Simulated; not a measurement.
# C₂H₆AlCl: a short trajectory

What does C₂H₆AlCl do in its first 30 fs with a Nosé-Hoover thermostat, with the temperature set to 300 K?

Method: r2SCAN/def2-SVP; program: unnamed code, Gaussian basis.

### Step 1. The relaxed structure

The geometry comes from an earlier relaxation with PBE0-D4 in a triple-zeta def2 set; it is a stationary point, not always the lowest conformer.

10 atoms, charge 0, spin multiplicity 1.

Atoms are counted from 1 here; the program's logs count them from 0.

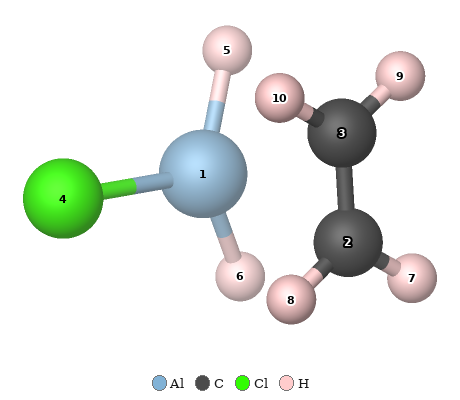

The geometry (aluminium light blue, carbon dark grey, chlorine green, hydrogen pink); atoms are numbered from 1 in the order of the file.

### Step 2. Dynamics

Input file in.yaml:

```yaml
crystal:
  periodic: [false, false, false]
  atoms:
    - {symbol: Al, position_ang: [-0.535602, 1.032543, -0.727837]}
    - {symbol: C, position_ang: [-0.202346, -0.917789, 0.791970]}
    - {symbol: C, position_ang: [0.953754, -0.775136, 0.131937]}
    - {symbol: Cl, position_ang: [0.054517, 2.563401, 0.632063]}
    - {symbol: H, position_ang: [0.331626, 0.885701, -2.044795]}
    - {symbol: H, position_ang: [-2.056113, 0.592469, -0.678348]}
    - {symbol: H, position_ang: [-0.942573, -1.649505, 0.490052]}
    - {symbol: H, position_ang: [-0.423274, -0.330087, 1.677535]}
    - {symbol: H, position_ang: [1.194976, -1.385747, -0.730302]}
    - {symbol: H, position_ang: [1.708034, -0.067050, 0.460725]}
basis:
  gaussian: {orbitals: def2-SVP}
hamiltonian: {xc: {name: r2SCAN}}
md: {timestep: 1 fs, n_steps: 30, ensemble: nvt_nose_hoover, temperature: 300, initial_velocities: maxwell_boltzmann, seed: 150}
```

The run is started by

```console
$ dft run in.yaml --threads 2 --pin off --events-out ev --progress --plain --max-ram 4352MiB
```

The program printed:

```text
Functional definition: r2SCAN
  name "r2SCAN"
  cite "Furness, Kaplan, Ning, Perdew & Sun, J. Phys. Chem. Lett. 11, 8208 (2020) doi:10.1021/acs.jpclett.0c02405"
  cite "Furness, Kaplan, Ning, Perdew & Sun, J. Phys. Chem. Lett. 11, 9248 (2020) doi:10.1021/acs.jpclett.0c03077"
  parent r2scan
  parameter k0 = 0.174
  parameter k1 = 0.065
  parameter a1 = 4.9479
  exchange = r2scan_x(k0 = k0, k1 = k1, a1 = a1)
  correlation = r2scan_c
1052 factors; their error is unknown
mean field evaluation 1: about -21277.6642 eV, gradient 3.9e1 eV
mean field evaluation 2: about -21275.9603 eV, gradient 4.7e1 eV
mean field evaluation 4: about -21281.8819 eV, gradient 9.1e-1 eV
mean field evaluation 8: about -21281.8294 eV, gradient 2.2e-1 eV
mean field evaluation 16: about -21281.8296 eV, gradient 1.0e-5 eV
mean field -21281.82955328 eV, -782.0928107409 hartree, gradient 1.0e-5 eV, S^2 0.000000; 0 other end points of the search recorded, 0 dependent functions left out
the calculation of the forces begins
reference -21281.82956378 eV, -782.0928111269 hartree; 24, 24 occupied and 70, 70 virtual orbitals, 1052 factors
md step     0: t =     0.00 fs  T =   300.0 K  F+E_penalty+E_count = -21281.82955328 eV  E_kin = 0.310224 eV  conserved = -21281.51932928 eV  (27 SCF iters)
these checks for a lower state are left out or cut short: starts, cluster_reference, orbital_swaps, neighbouring_geometries, increment
1052 factors; their error is unknown
mean field -21281.79692858 eV, -782.0916118054 hartree, gradient 7.9e-6 eV, S^2 0.000000; 0 other end points of the search recorded, 0 dependent functions left out
the calculation of the forces begins
reference -21281.79693912 eV, -782.0916121924 hartree; 24, 24 occupied and 70, 70 virtual orbitals, 1052 factors
md step     1: t =     1.00 fs  T =   272.1 K  F+E_penalty+E_count = -21281.79692858 eV  E_kin = 0.281417 eV  conserved = -21281.51551211 eV  (31 SCF iters)
these checks for a lower state are left out or cut short: starts, cluster_reference, orbital_swaps, neighbouring_geometries, increment
1052 factors; their error is unknown
mean field -21281.70470985 eV, -782.0882228293 hartree, gradient 1.1e-5 eV, S^2 0.000000; 0 other end points of the search recorded, 0 dependent functions left out
the calculation of the forces begins
reference -21281.70472041 eV, -782.0882232177 hartree; 24, 24 occupied and 70, 70 virtual orbitals, 1052 factors
md step     2: t =     2.00 fs  T =   188.6 K  F+E_penalty+E_count = -21281.70470985 eV  E_kin = 0.195073 eV  conserved = -21281.50964273 eV  (32 SCF iters)
[... from here on, the SCF cycles and remarks between the steps are left out ...]
md step     3: t =     3.00 fs  T =   129.2 K  F+E_penalty+E_count = -21281.64021946 eV  E_kin = 0.133590 eV  conserved = -21281.50665066 eV  (31 SCF iters)
md step     4: t =     4.00 fs  T =   137.6 K  F+E_penalty+E_count = -21281.65023399 eV  E_kin = 0.142258 eV  conserved = -21281.50802619 eV  (31 SCF iters)
md step     5: t =     5.00 fs  T =   192.9 K  F+E_penalty+E_count = -21281.71279816 eV  E_kin = 0.199503 eV  conserved = -21281.51339854 eV  (32 SCF iters)
md step     6: t =     6.00 fs  T =   221.2 K  F+E_penalty+E_count = -21281.74722442 eV  E_kin = 0.228774 eV  conserved = -21281.51863671 eV  (31 SCF iters)
md step     7: t =     7.00 fs  T =   165.6 K  F+E_penalty+E_count = -21281.68602244 eV  E_kin = 0.171238 eV  conserved = -21281.51505918 eV  (31 SCF iters)
md step     8: t =     8.00 fs  T =    85.7 K  F+E_penalty+E_count = -21281.59329380 eV  E_kin = 0.088605 eV  conserved = -21281.50503183 eV  (30 SCF iters)
md step     9: t =     9.00 fs  T =    95.0 K  F+E_penalty+E_count = -21281.60591772 eV  E_kin = 0.098264 eV  conserved = -21281.50805952 eV  (30 SCF iters)
md step    10: t =    10.00 fs  T =   163.5 K  F+E_penalty+E_count = -21281.68546354 eV  E_kin = 0.169067 eV  conserved = -21281.51691128 eV  (30 SCF iters)
md step    11: t =    11.00 fs  T =   181.3 K  F+E_penalty+E_count = -21281.70334436 eV  E_kin = 0.187455 eV  conserved = -21281.51656487 eV  (31 SCF iters)
md step    12: t =    12.00 fs  T =   134.7 K  F+E_penalty+E_count = -21281.64993187 eV  E_kin = 0.139277 eV  conserved = -21281.51149052 eV  (31 SCF iters)
md step    13: t =    13.00 fs  T =    86.2 K  F+E_penalty+E_count = -21281.59584134 eV  E_kin = 0.089116 eV  conserved = -21281.50768580 eV  (30 SCF iters)
md step    14: t =    14.00 fs  T =    90.5 K  F+E_penalty+E_count = -21281.59971575 eV  E_kin = 0.093562 eV  conserved = -21281.50722689 eV  (33 SCF iters)
md step    15: t =    15.00 fs  T =   153.7 K  F+E_penalty+E_count = -21281.66837772 eV  E_kin = 0.158987 eV  conserved = -21281.51063864 eV  (31 SCF iters)
md step    16: t =    16.00 fs  T =   226.1 K  F+E_penalty+E_count = -21281.74869405 eV  E_kin = 0.233854 eV  conserved = -21281.51637781 eV  (31 SCF iters)
md step    17: t =    17.00 fs  T =   234.5 K  F+E_penalty+E_count = -21281.75871199 eV  E_kin = 0.242485 eV  conserved = -21281.51812940 eV  (28 SCF iters)
md step    18: t =    18.00 fs  T =   170.9 K  F+E_penalty+E_count = -21281.68485181 eV  E_kin = 0.176737 eV  conserved = -21281.51034798 eV  (30 SCF iters)
md step    19: t =    19.00 fs  T =   132.4 K  F+E_penalty+E_count = -21281.64028761 eV  E_kin = 0.136946 eV  conserved = -21281.50583580 eV  (31 SCF iters)
md step    20: t =    20.00 fs  T =   169.5 K  F+E_penalty+E_count = -21281.68571271 eV  E_kin = 0.175259 eV  conserved = -21281.51322637 eV  (31 SCF iters)
md step    21: t =    21.00 fs  T =   201.7 K  F+E_penalty+E_count = -21281.72244056 eV  E_kin = 0.208598 eV  conserved = -21281.51697361 eV  (30 SCF iters)
md step    22: t =    22.00 fs  T =   170.3 K  F+E_penalty+E_count = -21281.68642188 eV  E_kin = 0.176135 eV  conserved = -21281.51379166 eV  (32 SCF iters)
md step    23: t =    23.00 fs  T =   106.8 K  F+E_penalty+E_count = -21281.61605523 eV  E_kin = 0.110407 eV  conserved = -21281.50944300 eV  (31 SCF iters)
md step    24: t =    24.00 fs  T =    70.5 K  F+E_penalty+E_count = -21281.57611930 eV  E_kin = 0.072953 eV  conserved = -21281.50715941 eV  (32 SCF iters)
md step    25: t =    25.00 fs  T =    94.0 K  F+E_penalty+E_count = -21281.60146938 eV  E_kin = 0.097205 eV  conserved = -21281.50845532 eV  (31 SCF iters)
md step    26: t =    26.00 fs  T =   157.0 K  F+E_penalty+E_count = -21281.67110804 eV  E_kin = 0.162357 eV  conserved = -21281.51326169 eV  (31 SCF iters)
md step    27: t =    27.00 fs  T =   194.6 K  F+E_penalty+E_count = -21281.71377760 eV  E_kin = 0.201245 eV  conserved = -21281.51751038 eV  (30 SCF iters)
md step    28: t =    28.00 fs  T =   162.3 K  F+E_penalty+E_count = -21281.67607201 eV  E_kin = 0.167824 eV  conserved = -21281.51371309 eV  (30 SCF iters)
md step    29: t =    29.00 fs  T =   117.1 K  F+E_penalty+E_count = -21281.62112629 eV  E_kin = 0.121062 eV  conserved = -21281.50592509 eV  (30 SCF iters)
these checks for a lower state are left out or cut short: starts, cluster_reference, orbital_swaps, neighbouring_geometries, increment
1052 factors; their error is unknown
mean field -21281.65461410 eV, -782.0863818445 hartree, gradient 1.0e-5 eV, S^2 0.000000; 0 other end points of the search recorded, 0 dependent functions left out
the calculation of the forces begins
reference -21281.65462456 eV, -782.0863822289 hartree; 24, 24 occupied and 70, 70 virtual orbitals, 1052 factors
1052 factors; their error is unknown
mean field evaluation 256: about -21281.7090 eV, gradient 4.3e-2 eV
mean field -21281.65461410 eV, -782.0863818445 hartree, gradient 1.5e-5 eV, S^2 0.000000; 1 other end points of the search recorded, 0 dependent functions left out
the calculation of the forces begins
reference -21281.65462456 eV, -782.0863822289 hartree; 24, 24 occupied and 70, 70 virtual orbitals, 1052 factors
md step    30: t =    30.00 fs  T =   146.5 K  F+E_penalty+E_count = -21281.65461410 eV  E_kin = 0.151511 eV  conserved = -21281.50935555 eV  (27 SCF iters)
Total energy: -21281.65462456 eV, -782.0863822289 hartree
Atom 0 at    -0.524656     0.975643    -0.694079 Å, force    -0.006976     0.203836    -0.662965 eV/Å
Atom 1 at    -0.230368    -0.864258     0.766708 Å, force     1.060625     0.104939    -0.977353 eV/Å
Atom 2 at     0.955706    -0.742047     0.099182 Å, force    -2.736386    -1.017269     0.256247 eV/Å
Atom 3 at     0.058949     2.571677     0.639466 Å, force    -0.123066    -0.235521    -0.113257 eV/Å
Atom 4 at     0.387445     0.803136    -2.030961 Å, force    -0.168799     0.077855     0.385064 eV/Å
Atom 5 at    -2.081976     0.592304    -0.874074 Å, force     0.307803     0.058479     0.246396 eV/Å
Atom 6 at    -0.950480    -1.602404     0.443033 Å, force    -0.391524    -0.354308     0.118264 eV/Å
Atom 7 at    -0.466258    -0.194595     1.575128 Å, force    -0.217768     0.223822     0.748521 eV/Å
Atom 8 at     1.148202    -1.347676    -0.755642 Å, force     0.423818    -0.749176    -0.733743 eV/Å
Atom 9 at     1.637505    -0.005119     0.344722 Å, force     1.852273     1.687343     0.732828 eV/Å
Dipole moment:     0.160914    -0.764563     0.167639 e Å
```

It took 1.7 min on 2 threads of Arm Neoverse V1, shared host.

### Step 3. Frames and traces

Every 2 steps, with energies from the start:

```csv
time (fs),T (K),potential (meV),conserved (meV),C3–H10 (Å)
0.0,300,0.0,0.00,1.086
2.0,189,124.8,9.69,1.172
4.0,138,179.3,11.30,1.175
6.0,221,82.3,0.69,1.093
8.0,86,236.3,14.30,1.019
10.0,163,144.1,2.42,1.065
12.0,135,179.6,7.84,1.159
14.0,90,229.8,12.10,1.185
16.0,226,80.9,2.95,1.118
18.0,171,144.7,8.98,1.031
20.0,169,143.8,6.10,1.046
22.0,170,143.1,5.54,1.138
24.0,71,253.4,12.17,1.182
26.0,157,158.4,6.07,1.135
28.0,162,153.5,5.62,1.044
30.0,147,174.9,9.97,1.034
```

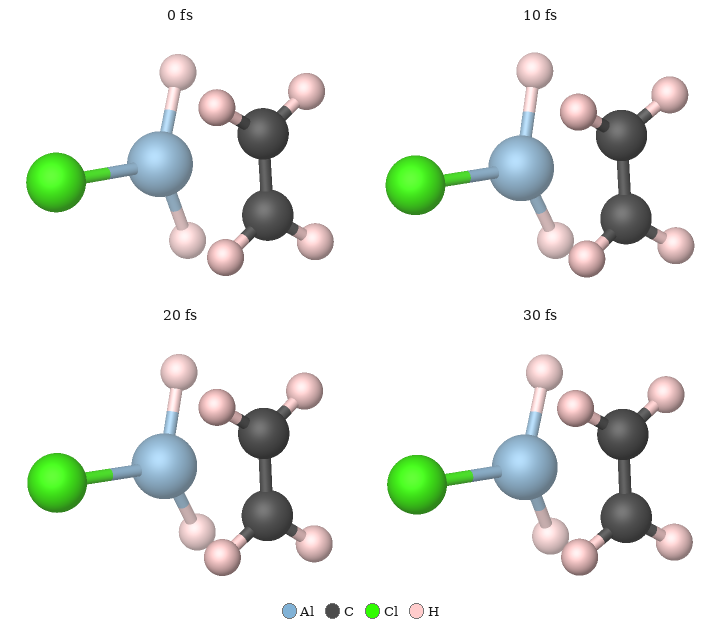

Four frames; sticks are those of the first frame.

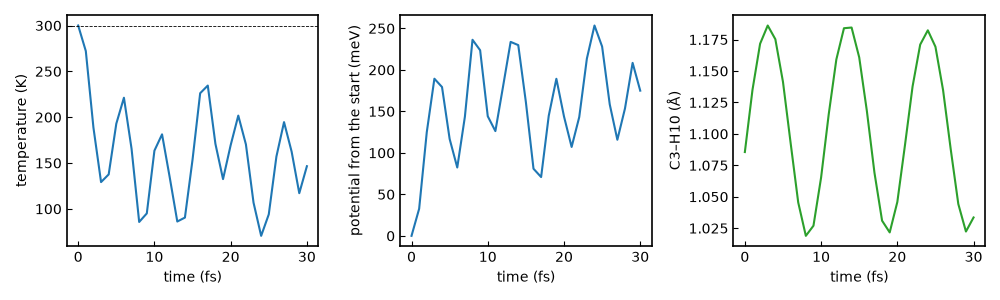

Temperature (the set value dashed), potential energy and the bond that swings most.

Positions (Å) and forces (eV/Å) at 30.0 fs:

```xyz
10

Al   -0.525    0.976   -0.694   -0.007    0.204   -0.663
C    -0.230   -0.864    0.767    1.061    0.105   -0.977
C     0.956   -0.742    0.099   -2.736   -1.017    0.256
Cl    0.059    2.572    0.639   -0.123   -0.236   -0.113
H     0.387    0.803   -2.031   -0.169    0.078    0.385
H    -2.082    0.592   -0.874    0.308    0.058    0.246
H    -0.950   -1.602    0.443   -0.392   -0.354    0.118
H    -0.466   -0.195    1.575   -0.218    0.224    0.749
H     1.148   -1.348   -0.756    0.424   -0.749   -0.734
H     1.638   -0.005    0.345    1.852    1.687    0.733
```

### Step 4. Summary of results

```
                              quantity                         value
                                length            30 steps of 1.0 fs
     temperature, first and last frame                    300, 147 K
              temperature, second half  mean 157 K, from 71 to 234 K
                swing of the potential                       253 meV
largest change of the conserved energy                     14.30 meV
                       range of C3–H10              1.019 to 1.186 Å
```

In words: From 300 K at the start the temperature swings between 71 and 300 K: with 10 atoms it has no steady value yet; starting near a minimum, about half of the kinetic energy flows into the potential. The conserved energy moves by 14.30 meV, 5.6 % of the potential's swing. C3–H10 swings most, by 0.17 Å; no bond breaks. A run of 30 fs gives no averages.
